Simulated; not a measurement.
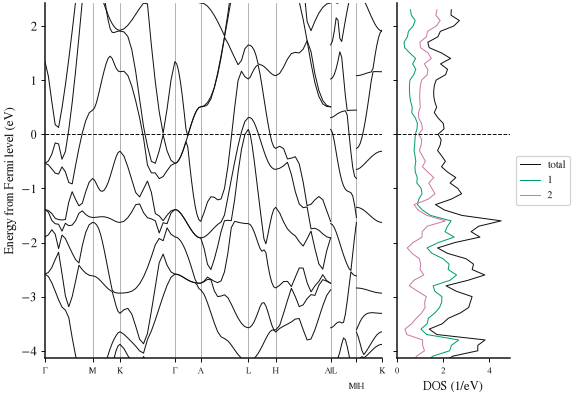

Band structure and density of states. Energies are counted from the Fermi level. The partial curves are projected on Löwdin-orthogonalised atomic shells.

System: MoRh, space group P-6m2 (No. 187), 2 atoms in the cell; a = 2.78 Å, b = 2.78 Å, c = 4.43 Å, α = 90.00°, β = 90.00°, γ = 120.00°.

DFT LDA, scalar-relativistic, plane waves, PAW, no spin polarisation, 18×18×10 k mesh, 420 eV cutoff, Gaussian smearing of 0.1 eV.

**The numbered curves are projections. Which is which? The candidates: Mo, Rh.**

1 is Rh; 2 is Mo.

**Is there a gap at the Fermi level?**

A metal: bands cross the Fermi level along this path.

The cell is at −14 GPa in this functional.

Run time: the LDA single point behind this (2 atoms in its input) needed 51 s (wall time) on one thread of Arm Neoverse V2, with a peak memory of 0.47 GiB. The host was shared with other jobs. The program was a development build.
